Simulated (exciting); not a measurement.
# HgTe (Coloradoite) (F-43m) in exciting: a series of runs

Aim: see how the results for HgTe (Coloradoite) move with the level of theory and the settings. Levels: WC+TS, PBE. Tasks: single point.

All numbers are computed with exciting sodium; they aren't measurements. Logs are shortened: lines on timing, memory, paths and dates and some standing lists are left out, and cuts for length are marked.

### 1 The structure

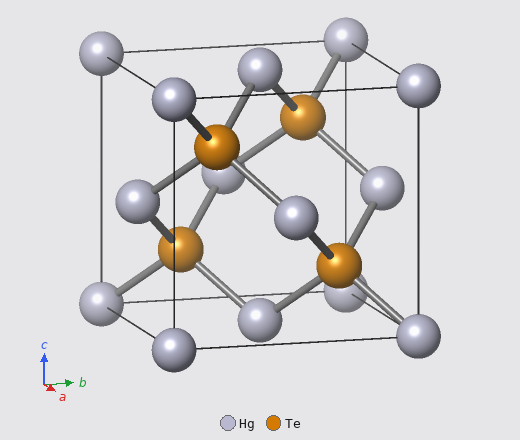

The structure, seen slightly off an axis (mercury light grey, tellurium orange).

### 2 Single point, WC+TS

Contents of input.xml:

```xml
<input>
  <title>HgTe</title>
  <structure speciespath="./" tshift="false" cartesian="true">
    <crystal scale="1">
      <basevect>0.000000000000 6.074524627610 6.074524627610</basevect>
      <basevect>6.074524627610 0.000000000000 6.074524627610</basevect>
      <basevect>6.074524627610 6.074524627610 0.000000000000</basevect>
    </crystal>
    <species speciesfile="Hg.xml" rmt="2.3">
      <atom coord="0.000000000000 0.000000000000 0.000000000000"/>
    </species>
    <species speciesfile="Te.xml" rmt="2.3">
      <atom coord="9.111786941414 9.111786941414 9.111786941414"/>
    </species>
  </structure>
  <groundstate do="fromscratch" ngridk="7 7 7" rgkmax="9" gmaxvr="14" lmaxapw="10" lmaxmat="10" lmaxvr="8" stype="Gaussian" swidth="0.00367493" nempty="10" ValenceRelativity="iora*" epsengy="1e-05" epspot="1e-05" maxscl="60" tforce="true" outputlevel="low" vdWcorrection="TSvdW">
    <libxc exchange="XC_GGA_X_WC" correlation="XC_GGA_C_PBE"/>
  </groundstate>
  <properties>
    <chargedensityplot>
      <plot3d>
        <box grid="23 23 23">
          <origin coord="0 0 0"/>
          <point coord="1 0 0"/>
          <point coord="0 1 0"/>
          <point coord="0 0 1"/>
        </box>
      </plot3d>
    </chargedensityplot>
    <elfplot>
      <plot3d>
        <box grid="23 23 23">
          <origin coord="0 0 0"/>
          <point coord="1 0 0"/>
          <point coord="0 1 0"/>
          <point coord="0 0 1"/>
        </box>
      </plot3d>
    </elfplot>
    <exccplot>
      <plot3d>
        <box grid="23 23 23">
          <origin coord="0 0 0"/>
          <point coord="1 0 0"/>
          <point coord="0 1 0"/>
          <point coord="0 0 1"/>
        </box>
      </plot3d>
    </exccplot>
    <TSvdW/>
  </properties>
</input>
```

Potentials or basis: all-electron LAPW+lo, shipped species files, valence relativity iora*.

Command:

```sh
$ OMP_NUM_THREADS=1 exciting_smp
```

INFO.OUT:

```text
================================================================================
EXCITING SODIUM started
[... 10 lines left out ...]

 Lattice vectors (cartesian) :
      0.0000000000      6.0745246276      6.0745246276
      6.0745246276      0.0000000000      6.0745246276
      6.0745246276      6.0745246276      0.0000000000

 Reciprocal lattice vectors (cartesian) :
     -0.5171750624      0.5171750624      0.5171750624
      0.5171750624     -0.5171750624      0.5171750624
      0.5171750624      0.5171750624     -0.5171750624

 Unit cell volume                           :     448.2980884958
 Brillouin zone volume                      :       0.5533153493

 Species :    1 (Hg)
     parameters loaded from                 :    Hg.xml
     name                                   :    mercury

     atomic positions (cartesian) :
       1 :   0.00000000  0.00000000  0.00000000

 Species :    2 (Te)
     parameters loaded from                 :    Te.xml
     name                                   :    tellurium

     atomic positions (cartesian) :
       1 :   9.11178694  9.11178694  9.11178694

 Total number of atoms per unit cell        :       2

 Spin treatment                             :    spin-unpolarised

 Number of Bravais lattice symmetries       :      48
 Number of crystal symmetries               :      24

 k-point grid                               :       7    7    7
 Total number of k-points                   :      30
 k-point set is reduced with crystal symmetries

 R^MT_min * |G+k|_max (rgkmax)              :       9.00000000

 G-vector grid sizes                        :      40    40    40
 Total number of G-vectors                  :   20827

 Total nuclear charge                       :    -132.00000000
 Total electronic charge                    :     132.00000000

 Number of empty states                     :      10
 Total number of valence states             :      28

 Exchange-correlation type                  :     100
     libxc; exchange: Wu & Cohen; correlation: Perdew, Burke & Ernzerhof (see libxc for references)

 Smearing scheme                            :    Gaussian
 Smearing width                             :       0.00367493

++++++++++++++++++++++++++++++++++++++++++++++++++++++++++++++++++++++++++++++++
+ Ending initialization                                                        +
++++++++++++++++++++++++++++++++++++++++++++++++++++++++++++++++++++++++++++++++

********************************************************************************
* Groundstate module started                                                   *
********************************************************************************
 Output level for this task is set to low

++++++++++++++++++++++++++++++++++++++++++++++++++++++++++++++++++++++++++++++++
[... 5 lines left out ...]
+ SCF iteration number :    1                                                  +
++++++++++++++++++++++++++++++++++++++++++++++++++++++++++++++++++++++++++++++++
 Total energy                               :    -26443.95568437
 _______________________________________________________________
 Fermi energy                               :         0.18035831
 DOS at Fermi energy (states/Ha/cell)       :         2.46145733
 Electron charge: Core leakage              :         0.00336915

++++++++++++++++++++++++++++++++++++++++++++++++++++++++++++++++++++++++++++++++
+ SCF iteration number :    2                                                  +
++++++++++++++++++++++++++++++++++++++++++++++++++++++++++++++++++++++++++++++++
 Total energy                               :    -26453.24596368
 _______________________________________________________________
 Fermi energy                               :         0.17793472
 DOS at Fermi energy (states/Ha/cell)       :         2.46093384
 Electron charge: Core leakage              :         0.00334103

 RMS change in effective potential (target) :  0.387365E-01  ( 0.100000E-04)
 Absolute change in total energy   (target) :   9.29028      ( 0.100000E-04)
 Charge distance                   (target) :  0.172564E-02  ( 0.100000E-04)
 Abs. change in max-nonIBS-force   (target) :   0.00000      ( 0.500000E-04)

++++++++++++++++++++++++++++++++++++++++++++++++++++++++++++++++++++++++++++++++
+ SCF iteration number :    3                                                  +
++++++++++++++++++++++++++++++++++++++++++++++++++++++++++++++++++++++++++++++++
 Total energy                               :    -26455.86825975
 _______________________________________________________________
 Fermi energy                               :         0.17642761
 DOS at Fermi energy (states/Ha/cell)       :         2.46060881
 Electron charge: Core leakage              :         0.00332948

 RMS change in effective potential (target) :  0.296187E-01  ( 0.100000E-04)
 Absolute change in total energy   (target) :   2.62230      ( 0.100000E-04)
 Charge distance                   (target) :  0.579404E-03  ( 0.100000E-04)
 Abs. change in max-nonIBS-force   (target) :   0.00000      ( 0.500000E-04)

++++++++++++++++++++++++++++++++++++++++++++++++++++++++++++++++++++++++++++++++
+ SCF iteration number :    4                                                  +
++++++++++++++++++++++++++++++++++++++++++++++++++++++++++++++++++++++++++++++++
 Total energy                               :    -26456.24937152
 _______________________________________________________________
 Fermi energy                               :         0.17150518
 DOS at Fermi energy (states/Ha/cell)       :         2.46114030
 Electron charge: Core leakage              :         0.00331897
[... 113 lines left out ...]
 RMS change in effective potential (target) :  0.234154E-07  ( 0.100000E-04)
 Absolute change in total energy   (target) :  0.189287E-04  ( 0.100000E-04)
 Charge distance                   (target) :  0.198573E-07  ( 0.100000E-04)
 Abs. change in max-nonIBS-force   (target) :   0.00000      ( 0.500000E-04)

++++++++++++++++++++++++++++++++++++++++++++++++++++++++++++++++++++++++++++++++
+ SCF iteration number :   13                                                  +
++++++++++++++++++++++++++++++++++++++++++++++++++++++++++++++++++++++++++++++++
 Total energy                               :    -26456.72264773
 _______________________________________________________________
 Fermi energy                               :         0.17201563
 DOS at Fermi energy (states/Ha/cell)       :         2.46043423
 Electron charge: Core leakage              :         0.00331711

 RMS change in effective potential (target) :  0.198765E-08  ( 0.100000E-04)
 Absolute change in total energy   (target) :  0.363706E-05  ( 0.100000E-04)
 Charge distance                   (target) :  0.150979E-08  ( 0.100000E-04)
 Abs. change in max-nonIBS-force   (target) :   0.00000      ( 0.500000E-04)

++++++++++++++++++++++++++++++++++++++++++++++++++++++++++++++++++++++++++++++++
+ SCF iteration number :   14                                                  +
++++++++++++++++++++++++++++++++++++++++++++++++++++++++++++++++++++++++++++++++
 Total energy                               :    -26456.72264813
 _______________________________________________________________
 Fermi energy                               :         0.17201562
 DOS at Fermi energy (states/Ha/cell)       :         2.46043451
 Electron charge: Core leakage              :         0.00331711

 RMS change in effective potential (target) :  0.109241E-08  ( 0.100000E-04)
 Absolute change in total energy   (target) :  0.400756E-06  ( 0.100000E-04)
 Charge distance                   (target) :  0.259091E-09  ( 0.100000E-04)
 Abs. change in max-nonIBS-force   (target) :   0.00000      ( 0.500000E-04)

++++++++++++++++++++++++++++++++++++++++++++++++++++++++++++++++++++++++++++++++
| Convergency criteria checked for the last 2 iterations                       +
| Convergence targets achieved. Performing final SCF iteration                 +
++++++++++++++++++++++++++++++++++++++++++++++++++++++++++++++++++++++++++++++++
 Total energy                               :    -26456.74262041
 _______________________________________________________________
 Fermi energy                               :         0.17201562
 TS-vdW dispersion correction               :        -0.01997234
 DOS at Fermi energy (states/Ha/cell)       :         2.46043444
 Electron charge: Core leakage              :         0.00331711

++++++++++++++++++++++++++++++++++++++++++++++++++++++++++++++++++++++++++++++++
+ Self-consistent loop stopped                                                 +
++++++++++++++++++++++++++++++++++++++++++++++++++++++++++++++++++++++++++++++++
 STATE.OUT is written

--------------------------------------------------------------------------------
- Writing atomic positions and forces                                          -
--------------------------------------------------------------------------------

 Atomic positions (cartesian) :
 atom     1  Hg  :     0.00000000    0.00000000    0.00000000
 atom     2  Te  :     9.11178694    9.11178694    9.11178694

 Total atomic forces including IBS (cartesian) :
 atom     1  Hg  :    -0.00000000    0.00000000   -0.00000000
 atom     2  Te  :     0.00000000   -0.00000000    0.00000000

 Atomic force components including IBS (cartesian) :
 atom     1  Hg  :    -0.00000000   -0.00000000   -0.00000000   HF force
                 :    -0.00000000    0.00000000   -0.00000000   core correction
                 :    -0.00000000   -0.00000000   -0.00000000   IBS correction
                 :     0.00000000    0.00000000    0.00000000   TS-vdW force
 atom     2  Te  :     0.00000000    0.00000000    0.00000000   HF force
                 :     0.00000000   -0.00000000    0.00000000   core correction
                 :     0.00000000    0.00000000    0.00000000   IBS correction
                 :    -0.00000000   -0.00000000   -0.00000000   TS-vdW force

********************************************************************************
* Groundstate module stopped                                                   *
********************************************************************************

================================================================================
| EXCITING SODIUM stopped                                                      =
================================================================================
```

Wall time 3.8 min (1 thread of Arm Neoverse V1, shared host); peak memory 0.16 GiB.

What came out:

| Item | Value |
| --- | --- |
| Free energy | -719924.6427 eV |
| Band gap on the k mesh | none (metal or under the smearing width) |
| Dispersion energy per atom | -0.272 eV |
| Density of states at the Fermi level | 0.09 states/eV per cell |

Levels at points of the mesh, in eV from the Fermi level:
| k point | band 15 | band 16 | band 17 | band 18 | band 19 | band 20 |
| --- | --- | --- | --- | --- | --- | --- |
| (0.00, 0.00, 0.00) | -0.82 | -0.03 | -0.03 | -0.03 | 4.14 | 4.14 |

Axes a, b and c in the maps are those of the conventional cell.

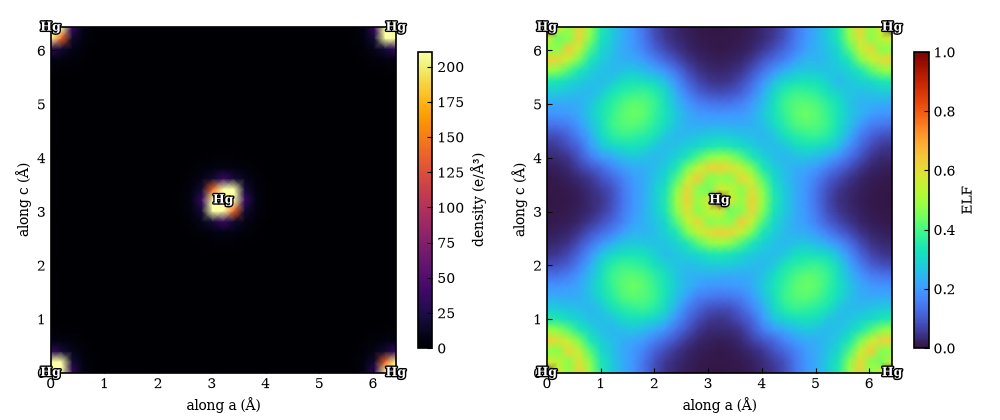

Density (left) and ELF (right) in the ac plane at y = 0.000 (fractional), which holds Hg. Only atoms in the plane are labelled; the density scale stops at 210.45 e/Å³.

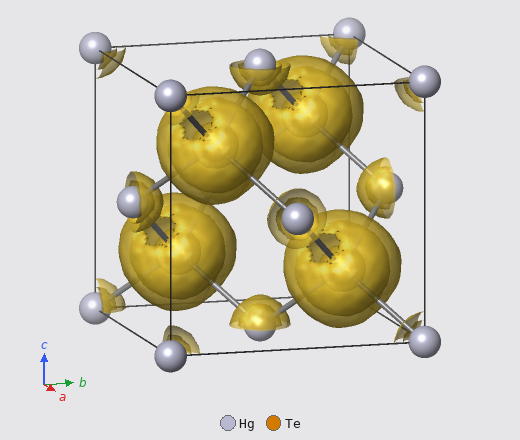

Surface of ELF = 0.55, just under the lower of the main maxima, in one cell; it is cut at the cell's faces.

The highest ELF values outside the cores: 0.64 beside Te, off the lines to its neighbours, 1.2 Å from Te; 0.61 on the Te–Hg line, 1.2 Å from Te.

(Continued in part 2 of 2.)
